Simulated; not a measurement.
## Single-point calculation, with input and output: SrC2

SrC2 (I4/mmm, 3 atoms in the cell), computed with DFT, PBE, plane waves, PAW, no spin polarisation.

The structure derives from an entry of the Crystallography Open Database. Figures and captions count atoms from 1; the log counts them from 0 in places.

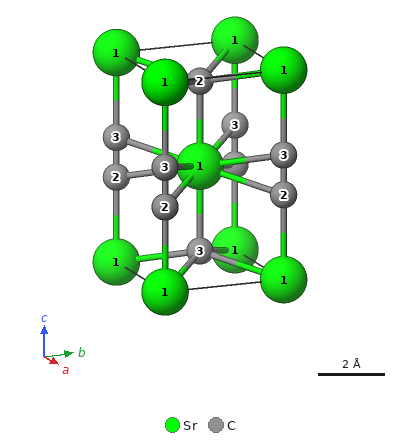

Fig. 1: The input geometry (ball-and-stick view of the cell 2 times as large as that of the calculation, set on its symmetry axes, seen slightly off an axis; atoms are numbered from 1 in the order of the input).

## Summary

| quantity | value |
| --- | --- |
| outcome | converged |
| space group (tolerance 0.01 Å) | I4/mmm (139) |
| electrons treated | 18 |
| free energy | −4045.8945 eV |
| Fermi energy | 6.492 eV |
| gap on the k-point mesh | 1.23 eV |
| pressure | 7.93 GPa |
| largest force (length of the vector) | 0.001 eV/Å |
| hardware | 1 thread of Intel Xeon (Sapphire Rapids), 360 GiB of memory available, shared host |
| wall time | 3.4 s |
| peak memory | 0.45 GiB |

## Remarks

Settings chosen away from the usual ones: basis.xc_grid set to 3. The cell is under a pressure of 7.9 GPa at this level, so it is not at its equilibrium volume.

## Input
```yaml
crystal:
  lattice:
    - [-1.9605233714, 1.9605233714, 3.3112100045]
    - [1.9605233714, -1.9605233714, 3.3112100045]
    - [1.9605233714, 1.9605233714, -3.3112100045]
  atoms:
    - { symbol: Sr, position: [0.0, 0.0, 0.0] }
    - { symbol: C, position: [0.4052289463, 0.4052289463, 0.0] }
    - { symbol: C, position: [0.5947710537, 0.5947710537, 0.0] }
basis:
  ecutwfc: 420
  xc_grid: 3
kpoints:
  mp_grid: { grid: [10, 10, 10] }
hamiltonian:
  xc: pbe
scf:
  occupations: { method: gaussian, width: 0.02 }
output:
  forces: true
  eigenvalues: true
  stress: true
```

Launched with:
```bash
dft run input.yaml --threads 1 --pin off --max-ram 2560MiB --backend cpu --events-out ev --progress --plain --runs-dir out
```

## Output
```
Engine: dft, x86_64-unknown-linux-gnu
Pseudopotentials: kind: paw
Pseudopotential: Sr, paw, valence charge 10, recommended cutoff 420 eV (normal), Sr.paw
Pseudopotential: C, paw, valence charge 4, recommended cutoff 420 eV (normal), C.paw
Functional definition: PBE
  parameter kappa = 0.804
  parameter beta = 0.06672455060314922
  exchange = pbe_x(kappa = kappa, mu = beta*pi^2/3)
  correlation = pbe_c(beta = beta)
Crystal: 3 atoms, lattice volume = 50.909 Å³
Basis set: ecut = 420 eV, 1007 PW (Γ), exchange–correlation on 90×90×90 points (27 copies of the dense FFT grid, shifted against one another)
Bands: 13, of which v1, the nominal top of the filled ones, is band 9 counted from 1 (8 counted from 0)
Symmetry: 16 space group operations
Space group: I4/mmm (ITA 139), of the structure as read, at distance tolerance 3.7e-5 Å
k-points: 102 of 1000
Non-local potential: Sr, projectors of the file, l = 0: 3, l = 1: 2, l = 2: 2
Non-local potential: C, projectors of the file, l = 0: 2, l = 1: 2, l = 2: 1
PAW form: soft (Blöchl's): semilocal exchange-correlation on the pseudo side does not see the compensation charge
PAW one-centre angular grid: Sr, 110 points (default); XC on 64 Gauss nodes
PAW one-centre angular grid: C, 110 points (default); XC on 64 Gauss nodes
Initial density: superposition of atomic densities (neutral atoms: chi_scale 0, normalization atom), corrected by the library's trained network
Initial wavefunctions: pseudopotential atomic-orbital guess
Functional: x = pbe(κ = 0.804, μ = 0.2195149727645171), c = pbe(β = 0.06672455060314922)
SCF iter   1: F=—  HF=-4045.890524 eV  |F-HF|=—  |Δ(HF+E_count)|=         —  Δρ=2.63e-3  dr2=3.73e-3  ethr=1.77e-3  ⟨swp⟩=7.8  Hψ=9847  notcnv=0
preconditioner: auto → none  [insulator: Δε(μ)=1.257 eV  Ē_g=13.988 eV  σ=0.020 eV  W_gap=1.00  n_scr=14 (ndim 8)  ℏωp=20.8 eV  f_vac=0.000  D(μ)=0.00/eV (n_scr^D=0)  ε∞_Penn≈3.2]
SCF iter   2: F=—  HF=-4045.893574 eV  |F-HF|=—  |Δ(HF+E_count)|=   3.05e-3  Δρ=1.09e-3  dr2=3.99e-4  ethr=2.07e-5  ⟨swp⟩=2.5  Hψ=3425  notcnv=0
SCF iter   3: F=—  HF=-4045.894165 eV  |F-HF|=—  |Δ(HF+E_count)|=   5.91e-4  Δρ=5.04e-4  dr2=5.52e-5  ethr=2.21e-6  ⟨swp⟩=2.1  Hψ=1761  notcnv=0
SCF iter   4: F=—  HF=-4045.894453 eV  |F-HF|=—  |Δ(HF+E_count)|=   2.88e-4  Δρ=7.53e-5  dr2=2.60e-6  ethr=3.07e-7  ⟨swp⟩=2.3  Hψ=1875  notcnv=0
SCF iter   5: F=—  HF=-4045.894458 eV  |F-HF|=—  |Δ(HF+E_count)|=   5.01e-6  Δρ=1.61e-5  dr2=2.02e-7  ethr=1.45e-8  ⟨swp⟩=2.0  Hψ=1735  notcnv=0
SCF iter   6: F=-4045.894458 eV  HF=-4045.894458 eV  |F-HF|=5.03e-9  |Δ(HF+E_count)|=   9.19e-9  Δρ=3.84e-6  dr2=1.02e-8  ethr=5.56e-10  ⟨swp⟩=7.1  Hψ=6828  notcnv=0
SCF 1 converged in 6 iterations: F = -4045.894458 eV  dr2 = 1.02e-8
  greatest PAW one-centre occupation: 0.987 electrons in one spin orbital (limit 2), on the Sr atom at site 0 (counted from 0), in its partial waves of l = 0
SCF converged after 6 iterations
Free energy (F): -4045.894458 eV
Harris-Foulkes:  -4045.894458 eV  (|F-HF|=5.03e-9)
Internal energy: -4045.894458 eV  (E = F + TS)
E sigma→0 (E₀):  -4045.894458 eV
Fermi energy:    6.492116 eV
--- Per-component energies (eV) ---
  E_band       = -89.708056
  E_kinetic    = 422.469421
  E_local      = -851.430968  (includes V_loc(G=0)·N_el)
  E_nonlocal   = 259.126068
  E_hartree    = 207.209487
  E_xc         = -269.587759
  E_vxc        = -281.027347  (∫ρ·V_xc dr)
  E_paw        = -2892.546267  (= ΣΔE_a)
  E_vpaw       = -53.264082  (= ΣTr[D̂ρ^β])
  E_aug_tail   = 0.000012  (compensation charges beyond the density's cutoff)
  E_ewald      = -921.134451
  E_smearing   = -0.000000  (= −TS)
  E_closure    = 0.000000  (closes the sum)
  Σ components = -4045.894458   (vs F -4045.894458, Δ=0.00e0)
--- Forces (eV/Å), atoms counted from 1 ---
  atom   1  Sr    -0.00000000     0.00000000    -0.00000000
  atom   2  C     -0.00000000     0.00000000     0.00080430
  atom   3  C      0.00000000     0.00000000    -0.00080430
  max |Σ_I F_I| component: 6.94e-17 eV/Å
--- Stress (GPa, compression-positive) ---
        7.923160       0.000000       0.000000
        0.000000       7.923160       0.000000
        0.000000      -0.000000       7.934692
  P = ⅓ Tr σ = 7.9270 GPa (79.270 kbar)
--- Band table (eV; the first three rows and the last of 102) ---
  k-point 0: bands = ["-26.9344", "-8.9351", "-8.9351", "-8.8321", "-6.8017", "3.4442", "3.4485", "4.9873", "4.9873", "9.2089", "9.2089", "10.4514", "11.7918"]
  k-point 1: bands = ["-26.9297", "-9.0563", "-8.9585", "-8.8410", "-6.6307", "3.3545", "3.4103", "4.7235", "4.9184", "8.9129", "9.6343", "10.8693", "12.1672"]
  k-point 2: bands = ["-26.9178", "-9.2558", "-9.0193", "-8.8647", "-6.3634", "3.1722", "3.2593", "4.5241", "4.7917", "8.2803", "10.7396", "11.9804", "12.7086"]
  k-point 101: bands = ["-26.9122", "-9.1789", "-9.0087", "-9.0087", "-6.6289", "2.0396", "4.6018", "4.6018", "5.8325", "9.1495", "12.6767", "12.7639", "12.7639"]
```

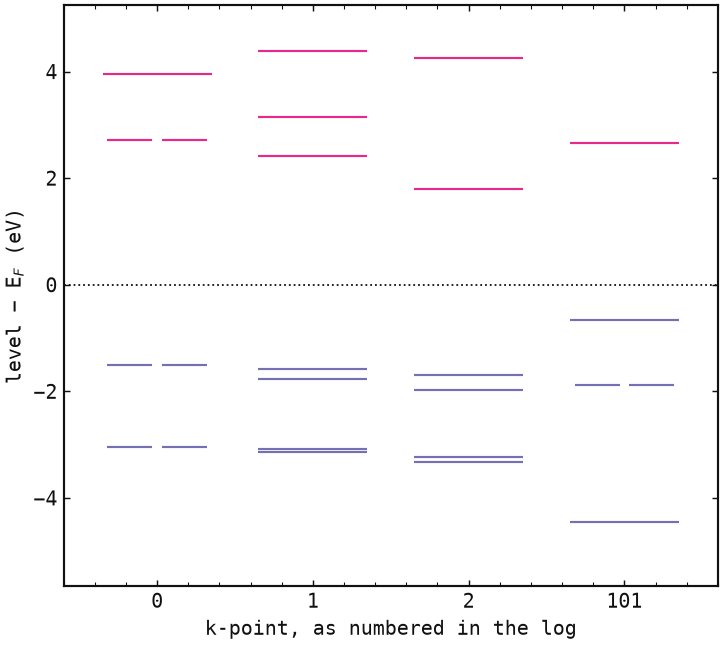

Fig. 2: Kohn–Sham levels near the Fermi level (dotted) at the few k-points that the log prints; levels within 0.02 eV of each other stand side by side. Among these points the highest filled and lowest empty levels are 2.45 eV apart; the gap on the full mesh, 1.23 eV, has an edge at a point that isn't printed.
